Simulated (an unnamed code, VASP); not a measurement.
# Cross-check of As between VASP and the unnamed code

Aim: how closely do two programs agree when they are given the same cell, functional and k mesh? The cell is taken from a series of runs on this material, whose earlier steps may have relaxed or scaled it; both programs get it as it stands.

Calculated with the unnamed code; plane waves, with VASP 6.6.1 beside it; zone-centre phonons at PBEsol.

## 1. The structure

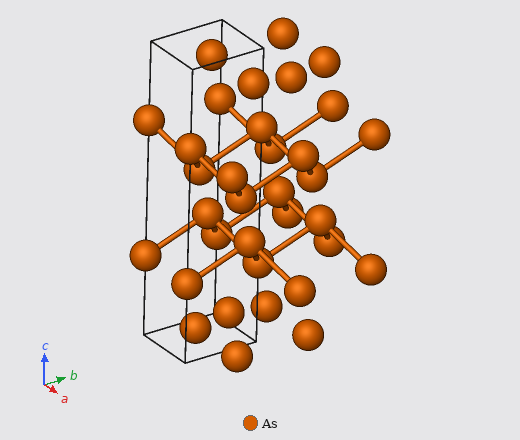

The starting structure, seen slightly off an axis (arsenic orange). 2×2×1 cells are drawn. This picture shows the conventional cell, with its axes. Bonds to atoms that aren't drawn are left out. Some periodic images of atoms are drawn too.

As a file:

```
As
1.0
     1.89147    1.09204    3.36257
    -1.89147    1.09204    3.36257
     0.00000   -2.18409    3.36257
As
2
Direct
  0.26979 0.26979 0.26979
  0.73021 0.73021 0.73021
```

## 2. VASP: zone-centre phonons, PBEsol

Second derivatives magnify differences that forces hide, and they need a tight electronic threshold.

Lines of VASP's logs that name or quote its potential files are left out.

Input file INCAR:

```
SYSTEM = As
PREC = Accurate
ENCUT = 500
EDIFF = 1E-08
NELM = 120
ISMEAR = 1
SIGMA = 0.15
LREAL = .FALSE.
ALGO = Normal
GGA = PS
NBANDS = 11
LORBIT = 11
LWAVE = .FALSE.
LCHARG = .FALSE.
ISIF = 2
IBRION = 8
LASPH = .TRUE.
GGA_COMPAT = .FALSE.
KPAR = 2
```

Input file POSCAR:

```
As
1.0
    1.8914741290      1.0920430976      3.3625695795
   -1.8914741290      1.0920430976      3.3625695795
    0.0000000000     -2.1840861951      3.3625695795
As
2
Direct
    0.2697933230      0.2697933230      0.2697933230
    0.7302066770      0.7302066770      0.7302066770
```

Input file KPOINTS:

```
Automatic mesh
0
Gamma
12 12 12
0 0 0
```

Potentials, in the order of the species: As (PBE family, release 64).

Started as:

```
$ mpirun -np 2 vasp_std
```

Numbers of over 12 decimals in the logs are rounded to 6 here.

What it wrote:

```text
[banner, memory and clock lines left out]
running    2 mpi-ranks, on    1 nodes
 distrk:  each k-point on    1 cores,    2 groups
 distr:  one band on    1 cores,    1 groups

 POSCAR found type information on POSCAR As
 POSCAR found :  1 types and       2 ions
|                                                                             |
|               ----> ADVICE to this user running VASP <----                  |
|                                                                             |
|     You enforced a specific xc type in the INCAR file but a different       |
|     [... a line on the potential file left out ...]
|     I HOPE YOU KNOW WHAT YOU ARE DOING!                                     |
|                                                                             |

 LDA part: xc-table for (Slater+PW92), standard interpolation
 POSCAR, INCAR and KPOINTS ok, starting setup
 FFT: planning ... GRIDC
 FFT: planning ... GRID_SOFT
 FFT: planning ... GRID
 WAVECAR not read
 entering main loop
       N       E                     dE             d eps       ncg     rms          rms(c)
DAV:   1     0.270339230802E+02    0.27034E+02   -0.41756E+03  4158   0.736E+02
DAV:   2    -0.884552564989E+01   -0.35879E+02   -0.34370E+02  5855   0.113E+02
DAV:   3    -0.102390677623E+02   -0.13935E+01   -0.13897E+01  5151   0.236E+01
DAV:   4    -0.102456455016E+02   -0.65777E-02   -0.65760E-02  4699   0.181E+00
DAV:   5    -0.102456616640E+02   -0.16162E-04   -0.16162E-04  4910   0.971E-02    0.336E+00
DAV:   6    -0.102278484752E+02    0.17813E-01   -0.43559E-03  4686   0.404E-01    0.200E+00
DAV:   7    -0.102176313422E+02    0.10217E-01   -0.98761E-03  4560   0.622E-01    0.676E-02
DAV:   8    -0.102176580544E+02   -0.26712E-04   -0.24448E-04  4719   0.104E-01    0.220E-02
DAV:   9    -0.102176702568E+02   -0.12202E-04   -0.23275E-05  4791   0.313E-02    0.957E-03
DAV:  10    -0.102176695753E+02    0.68151E-06   -0.22448E-06  4764   0.856E-03    0.255E-03
DAV:  11    -0.102176695185E+02    0.56803E-07   -0.25789E-07  4692   0.335E-03    0.547E-04
DAV:  12    -0.102176695130E+02    0.55604E-08   -0.18253E-08  4072   0.759E-04
   1 F= -.10217670E+02 E0= -.10217791E+02  d E =0.363577E-03
 Linear response reoptimize wavefunctions to high precision
DAV:   1    -0.102176695264E+02   -0.13463E-07   -0.18543E-09  3727   0.264E-04
DAV:   2    -0.102176695264E+02   -0.20748E-10   -0.12709E-10  2403   0.740E-05
 Linear response DOF=           2
 Linear response progress:
  Degree of freedom:   1/  2
       N       E                     dE             d eps       ncg     rms          rms(c)
RMM:   1    -0.400524097810E-01   -0.40052E-01    0.44209E-02 45768   0.109E+00
RMM:   2    -0.395832363061E-01    0.46917E-03   -0.13685E-03 30221   0.222E-01    0.655E-02
RMM:   3    -0.395410837152E-01    0.42153E-04    0.43264E-06 32616   0.268E-02    0.379E-02
RMM:   4    -0.395706041883E-01   -0.29520E-04    0.14475E-05 32773   0.237E-02    0.248E-03
RMM:   5    -0.395840739857E-01   -0.13470E-04    0.36747E-06 33436   0.289E-03    0.699E-04
RMM:   6    -0.395836004181E-01    0.47357E-06    0.77435E-08 33760   0.410E-04    0.273E-04
RMM:   7    -0.395821870058E-01    0.14134E-05   -0.30526E-07 33776   0.266E-04    0.238E-05
RMM:   8    -0.395821994904E-01   -0.12485E-07   -0.87819E-09 34991   0.279E-05    0.156E-05
RMM:   9    -0.395821290824E-01    0.70408E-07   -0.70101E-10 34123   0.235E-05    0.129E-06
RMM:  10    -0.395821277166E-01    0.13658E-08   -0.78361E-09 28164   0.103E-05    0.497E-07
 first order change of Fermi-energy  -0.34322E-04
 force on displaced ion       1 direction 1 :  -4.015  -0.000  -0.001
 Linear response progress:
  Degree of freedom:   2/  2
       N       E                     dE             d eps       ncg     rms          rms(c)
RMM:   1    -0.412932892169E-01   -0.41293E-01    0.44389E-02  9345   0.109E+00
RMM:   2    -0.404417373591E-01    0.85155E-03   -0.13948E-03  6489   0.225E-01    0.655E-02
RMM:   3    -0.402049293906E-01    0.23681E-03   -0.53549E-05  7130   0.390E-02    0.380E-02
RMM:   4    -0.400570958355E-01    0.14783E-03   -0.44636E-05  7152   0.344E-02    0.954E-03
RMM:   5    -0.400791783775E-01   -0.22083E-04    0.73518E-08  7189   0.609E-03    0.161E-03
RMM:   6    -0.400794897372E-01   -0.31136E-06    0.10951E-07  7344   0.603E-04    0.612E-04
RMM:   7    -0.400784609729E-01    0.10288E-05   -0.57844E-08  7342   0.436E-04    0.731E-05
RMM:   8    -0.400783812439E-01    0.79729E-07   -0.68515E-09  7481   0.625E-05    0.401E-05
RMM:   9    -0.400783372580E-01    0.43986E-07    0.83988E-10  7567   0.271E-05    0.338E-06
RMM:  10    -0.400783322345E-01    0.50235E-08   -0.13764E-10  7052   0.128E-05    0.185E-06
 first order change of Fermi-energy  -0.29880E+00
 force on displaced ion       1 direction 3 :   0.000  -0.000  -7.830
 Linear response finished
```

From OUTCAR (step 2):

```text
ion  position               nearest neighbor table
   1  0.270  0.270  0.270-   2 2.53   2 2.53   2 2.53
   2  0.730  0.730  0.730-   1 2.53   1 2.53   1 2.53

  LATTYP: Found a trigonal (rhomboedric) cell.
 ALAT       =     4.0096267513
 COS(alpha) =     0.5549355427

 Subroutine GETGRP returns: Found 12 space group operations
 (whereof 12 operations were pure point group operations)

The static configuration has the point symmetry D_3d.

 Found    189 irreducible k-points:

   k-points           NKPTS =    189   k-points in BZ     NKDIM =    189   number of bands    NBANDS=     11

   dimension x,y,z NGX =    30 NGY =   30 NGZ =   30
   dimension x,y,z NGXF=    60 NGYF=   60 NGZF=   60

   ENCUT  =  500.0 eV  36.75 Ry    6.06 a.u.   7.31  7.31  7.31*2*pi/ulx,y,z

   NELECT =      10.0000    total number of electrons

 k-points in reciprocal lattice and weights: Automatic mesh
   0.00000000  0.00000000  0.00000000       0.001
   0.08333333 -0.00000000 -0.00000000       0.003
   0.16666667 -0.00000000  0.00000000       0.003
   0.25000000  0.00000000  0.00000000       0.003
   0.33333333 -0.00000000  0.00000000       0.003
   0.41666667  0.00000000  0.00000000       0.003
   0.50000000  0.00000000  0.00000000       0.002
   0.08333333  0.08333333  0.00000000       0.003
   0.16666667  0.08333333  0.00000000       0.007
[...]
-0.41666667  0.50000000  0.41666667       0.003
   0.50000000  0.50000000  0.50000000       0.001

 average (electrostatic) potential at core
       1 -49.4867       2 -49.4867

  Total        0.1131631      0.1131631      0.0751670     -0.0000000      0.0000000      0.0000000
  in kB        4.3506366      4.3506366      2.8898500     -0.0000000      0.0000000      0.0000000
  external PRESSURE =       3.8637077 kB  Pullay stress =       0.0000000 kB

  energy-cutoff  :      500.00
  volume of cell :       41.67
      direct lattice vectors                 reciprocal lattice vectors
     1.891474129  1.092043098  3.362569580     0.264344086  0.152619129  0.099130539
    -1.891474129  1.092043098  3.362569580    -0.264344086  0.152619129  0.099130539
     0.000000000 -2.184086195  3.362569580     0.000000000 -0.305238259  0.099130539

 POSITION                                       TOTAL-FORCE (eV/Angst)
 -----------------------------------------------------------------------------------
      0.00000      0.00000      2.72160         0.000000     -0.000000     -0.057127
      0.00000      0.00000      7.36611         0.000000      0.000000      0.057127
 -----------------------------------------------------------------------------------
    total drift:                               -0.000000     -0.000000      0.000000

 Eigenvectors and eigenvalues of the dynamical matrix
 ----------------------------------------------------

   1 f  =    7.147319 THz    44.907927 2PiTHz  238.408885 cm-1    29.558921 meV
             X         Y         Z           dx          dy          dz
      0.000000  0.000000  2.721596     0.000000   -0.000000   -0.707107
      0.000000  0.000000  7.366112    -0.000000    0.000000    0.707107

   2 f  =    5.118250 THz    32.158913 2PiTHz  170.726441 cm-1    21.167371 meV
             X         Y         Z           dx          dy          dz
      0.000000  0.000000  2.721596    -0.000006    0.707107   -0.000000
      0.000000  0.000000  7.366112     0.000006   -0.707107    0.000000

   3 f  =    5.118250 THz    32.158913 2PiTHz  170.726441 cm-1    21.167371 meV
             X         Y         Z           dx          dy          dz
      0.000000  0.000000  2.721596     0.707107    0.000006   -0.000000
      0.000000  0.000000  7.366112    -0.707107   -0.000006    0.000000

   4 f  =    0.000000 THz     0.000000 2PiTHz    0.000002 cm-1     0.000000 meV
             X         Y         Z           dx          dy          dz
      0.000000  0.000000  2.721596     0.000004   -0.509687    0.490121
      0.000000  0.000000  7.366112     0.000004   -0.509687    0.490121

   5 f/i=    0.000000 THz     0.000000 2PiTHz    0.000002 cm-1     0.000000 meV
             X         Y         Z           dx          dy          dz
      0.000000  0.000000  2.721596     0.707107    0.000001   -0.000004
      0.000000  0.000000  7.366112     0.707107    0.000001   -0.000004

   6 f/i=    0.000000 THz     0.000001 2PiTHz    0.000004 cm-1     0.000001 meV
             X         Y         Z           dx          dy          dz
      0.000000  0.000000  2.721596     0.000002    0.490121    0.509687
      0.000000  0.000000  7.366112     0.000002    0.490121    0.509687

 ELASTIC MODULI CONTR FROM IONIC RELAXATION (kBar)
 Direction    XX          YY          ZZ          XY          YZ          ZX
 --------------------------------------------------------------------------------
 XX        -110.2985    -85.8960   -190.5965      0.0000     60.3866     -0.0000
 YY         -85.8960   -110.2985   -190.5965     -0.0000    -60.3866      0.0000
 ZZ        -190.5965   -190.5965   -370.3164      0.0000     -0.0000     -0.0000
 XY           0.0000     -0.0000      0.0000    -12.2012     -0.0000     58.9928
 YZ          60.3866    -60.3866     -0.0000     -0.0000   -298.8665      0.0000
 ZX          -0.0000      0.0000     -0.0000     58.9928      0.0000   -285.2290
 --------------------------------------------------------------------------------
```

## 3. The unnamed code: zone-centre phonons, PBEsol

The unnamed code runs on its default PAW (the set named soft_2) files.

The same cell, functional, mesh and smearing now go to the unnamed code, which takes its cutoff from its data sets.

Input file input.yaml:

```yaml
crystal:
  lattice:
    - [1.891474129, 1.0920430976, 3.3625695795]
    - [-1.891474129, 1.0920430976, 3.3625695795]
    - [0.0, -2.1840861951, 3.3625695795]
  atoms:
    - { symbol: As, position: [0.269793323, 0.269793323, 0.269793323] }
    - { symbol: As, position: [0.730206677, 0.730206677, 0.730206677] }
kpoints:
  mp_grid: { grid: [12, 12, 12] }
hamiltonian:
  xc: pbesol
scf:
  occupations: { method: methfessel_paxton, width: 0.15 }
output:
  eigenvalues: true
phonons:
  method: dfpt
```

Started as:

```
$ dft run input.yaml --threads 4 --pin off --max-ram 7168MiB --backend cpu --events-out ev --progress --plain --runs-dir out
```

What it wrote:

```text
Engine: dft, aarch64-unknown-linux-gnu
Pseudopotentials: kind: paw
Pseudopotential: As, paw, valence charge 15, recommended cutoff 420 eV (normal), As.paw
Functional definition: PBEsol
  exchange = pbesol_x
  correlation = pbesol_c
Crystal: 2 atoms, lattice volume = 41.674 Å³
Basis set: ecut = 420 eV, 821 PW (Γ), exchange–correlation on 54×54×54 points (8 copies of the dense FFT grid, shifted against one another)
Bands: 19, of which v1, the nominal top of the filled ones, is band 15 counted from 1 (14 counted from 0)
Symmetry: 12 space group operations
k-points: 476 of 1728 (irreducible under 2 space group operations, time reversal used)
Non-local potential: As, projectors of the file, l = 0: 2, l = 1: 2, l = 2: 3, l = 3: 1
PAW form: soft (Blöchl's): semilocal exchange-correlation on the pseudo side does not see the compensation charge
PAW frozen core: As, regenerated for the run's functional, and the local potential with it (the file was generated under x = pbe(κ = 0.804, μ = 0.219515), c = pbe(β = 0.066725))
PAW one-centre angular grid: As, 590 points (default); XC on 64 Gauss nodes
Initial density: superposition of atomic densities (neutral atoms: chi_scale 0, normalization atom), corrected by the library's trained network
Initial wavefunctions: pseudopotential atomic-orbital guess
Functional: x = pbesol(κ = 0.804, μ = 0.123457), c = pbesol(β = 0.046)
SCF iter   1: F=—  HF=-9626.048126 eV  |F-HF|=—  |Δ(HF+E_count)|=         —  Δρ=1.82e-3  dr2=1.26e-3  ethr=1.77e-3  ⟨swp⟩=5.1  Hψ=41477  notcnv=0
preconditioner: auto → none  [insulator: Δε(μ)=0.107 eV  Ē_g=10.302 eV  σ=0.150 eV  W_gap=0.51  n_scr=14 (ndim 8)  ℏωp=18.2 eV  f_vac=0.004  D(μ)=0.07/eV (n_scr^D=0)  ε∞_Penn≈4.1]
SCF iter   2: F=—  HF=-9626.047309 eV  |F-HF|=—  |Δ(HF+E_count)|=   8.17e-4  S|Δr|=    0.00e0  Δρ=8.15e-4  dr2=1.30e-4  ethr=4.21e-6  ⟨swp⟩=2.0  Hψ=19990  notcnv=0
SCF iter   3: F=—  HF=-9626.047389 eV  |F-HF|=—  |Δ(HF+E_count)|=   8.00e-5  S|Δr|=    0.00e0  Δρ=3.15e-4  dr2=1.75e-5  ethr=4.32e-7  ⟨swp⟩=2.8  Hψ=16416  notcnv=0
SCF iter   4: F=—  HF=-9626.047407 eV  |F-HF|=—  |Δ(HF+E_count)|=   1.84e-5  S|Δr|=    0.00e0  Δρ=4.28e-5  dr2=6.10e-7  ethr=5.83e-8  ⟨swp⟩=2.4  Hψ=13206  notcnv=0
SCF iter   5: F=—  HF=-9626.047407 eV  |F-HF|=—  |Δ(HF+E_count)|=   3.73e-7  S|Δr|=    0.00e0  Δρ=7.86e-6  dr2=1.48e-8  ethr=2.03e-9  ⟨swp⟩=2.0  Hψ=16188  notcnv=0
SCF iter   6: F=—  HF=-9626.047407 eV  |F-HF|=—  |Δ(HF+E_count)|=   1.39e-8  S|Δr|=    0.00e0  Δρ=5.51e-7  dr2=6.84e-11  ethr=4.93e-11  ⟨swp⟩=2.0  Hψ=11385  notcnv=0
SCF iter   7: F=-9626.047407 eV  HF=-9626.047407 eV  |F-HF|=3.64e-12  |Δ(HF+E_count)|=  3.64e-11  S|Δr|=    0.00e0  Δρ=6.54e-8  dr2=8.28e-13  ethr=1.00e-12  ⟨swp⟩=5.0  Hψ=39440  notcnv=0
SCF 1 converged in 7 iterations: F = -9626.047407 eV  dr2 = 8.28e-13
  greatest PAW one-centre occupation: 0.999 electrons in one spin orbital (limit 2), on the As atom at site 1 (counted from 0), in its partial waves of l = 2
DFPT response loops at Γ: preconditioner auto → Kerker (q_TF=auto, 2.583 Å⁻¹) (partly filled bands, converged f_vac=0.001); β = 1.00, the filter's whole step (`scf.mixing.beta` (0.50) is not read by the response loops under this deck's `scf.mixing.preconditioner`; to damp them name `kerker` or `kerker_dos`, under which they read `scf.mixing.beta`, and type it under 1.00, their step now; both keys bind the ground state too); Broyden in place of MSR1
SCF converged after 7 iterations
Stability not checked: this state was not tested for a lower state beside it, because cold or Methfessel-Paxton smearing, or corrected tetrahedra, fill the levels in a way that the test cannot read (fill_not_monotonic; see scf.lower_state_search)
Free energy (F): -9626.047407 eV
Harris-Foulkes:  -9626.047407 eV  (|F-HF|=3.64e-12)
Internal energy: -9626.047728 eV  (E = F + TS)
E sigma→0 (E₀):  -9626.047487 eV
Entropy (-TS):   0.000322 eV (0.161 meV/atom)
Fermi energy:    11.078364 eV
--- Per-component energies (eV) ---
  E_band       = -456.871674
  E_kinetic    = 205.431413
  E_local      = -3254.104767  (includes V_loc(G=0)·N_el)
  E_nonlocal   = -1336.744795
  E_hartree    = 1811.702844
  E_xc         = -157.646596
  E_vxc        = -158.743195  (∫ρ·V_xc dr)
  E_paw        = -3584.897843  (= ΣΔE_a)
  E_vpaw       = 463.883932  (= ΣTr[D̂ρ^β])
  E_aug_tail   = 0.000015  (compensation charges beyond the density's cutoff)
  E_ewald      = -3311.720857
  E_core_change = 1.932857  (= ΣΔE_core)
  E_smearing   = 0.000322  (= −TS)
  E_closure    = 0.000000  (closes the sum)
  Σ components = -9626.047407   (vs F -9626.047407, Δ=0.00e0)
--- Band table (eV; the first three rows and the last of 476) ---
  k-point 0: bands = [... 11 lower, 5.5299, 8.7311, 9.0263, 9.0263, 13.2036, 14.2305, 14.2305, 17.5812]
  k-point 1: bands = [... 11 lower, 5.1307, 8.7549, 8.9796, 9.1137, 13.2780, 14.0087, 14.0749, 17.0739]
  k-point 2: bands = [... 11 lower, 4.1665, 8.6847, 8.8634, 9.4120, 13.1061, 13.5367, 13.6162, 16.7062]
  k-point 475: bands = [... 11 lower, 0.7107, 9.3824, 9.3824, 10.4180, 11.4667, 11.4667, 12.6521, 19.5294]
--- Phonons (Γ-DFPT): 2 representative perturbations + reference, on 476 of 1728 k-points (Σ response iterations 6) ---
  k mesh reduced under 2 symmetry operations, with k and −k counted as one. Each operation leaves every solved perturbation unchanged. A smaller set is not used because it would not reduce the number of displacements times k-points to solve
  ASR residual: 1.240e-5 → 0.000e0 eV/Å²; symmetrization residual: 1.167e-5 eV/Å²
  ASR residual per site (eV/Å²): 1.24e-5 1.24e-5
  Γ frequencies (cm⁻¹): 0.00 0.00 0.00 166.90 166.90 236.09
  non-analytic LO–TO correction: not included (Born effective charges unavailable; polar crystals: no LO–TO splitting at Γ)
```

It took 30 s on 4 threads of Arm Neoverse V1, shared host; peak memory 1.3 GiB.

In the SCF lines HF is the Harris–Foulkes energy and dr2 the Hartree energy of the density residual, in eV; the loop may stop once dr2 is under the threshold and the program's other checks hold. Hψ counts applications of the Hamiltonian.

## 4. Differences

Known differences besides the PAW data sets themselves: the data sets differ in valence electrons: 30 a cell in the unnamed code, 10 in VASP; the data sets hold 30 valence electrons in the unnamed code (default PAW (the set named soft_2) files) and 10 in VASP; the cutoff is 420 eV in the unnamed code and 500 eV in VASP; the unnamed code makes its cores anew for this functional, VASP keeps those of its PBE data sets. Total energies have different zeros and are not compared.

Both answers:

```tsv
quantity	unnamed code	VASP	difference
mode 4 to 5 (cm⁻¹)	166.9	170.7	-2.24 %
mode 6 (cm⁻¹)	236.1	238.4	-0.97 %
```

## 5. Outcome

| Property | Result |
| --- | --- |
| difference in mode 4 to 5 (zone-centre phonons, PBEsol) | -2.2 % |

What this shows: The difference in mode 4 to 5 is -2.2 % (zone-centre phonons, PBEsol), within the 3 % picked in this series as the mark of a large difference. How closely two codes agree says nothing of how well the functional describes the real material.

[Lines on the potential files, build, host, timing and source positions are cut from VASP's logs without a mark.]

[Logs are printed without paths, hosts, clocks, repeated set-up lines and the standing remarks that a program may print on its own settings, such as how far it seeks lower states.]

[Hosts, paths, dates, database ids (printed as entryN), source tags and the programs' standing remarks are cut or masked in the printed files.]
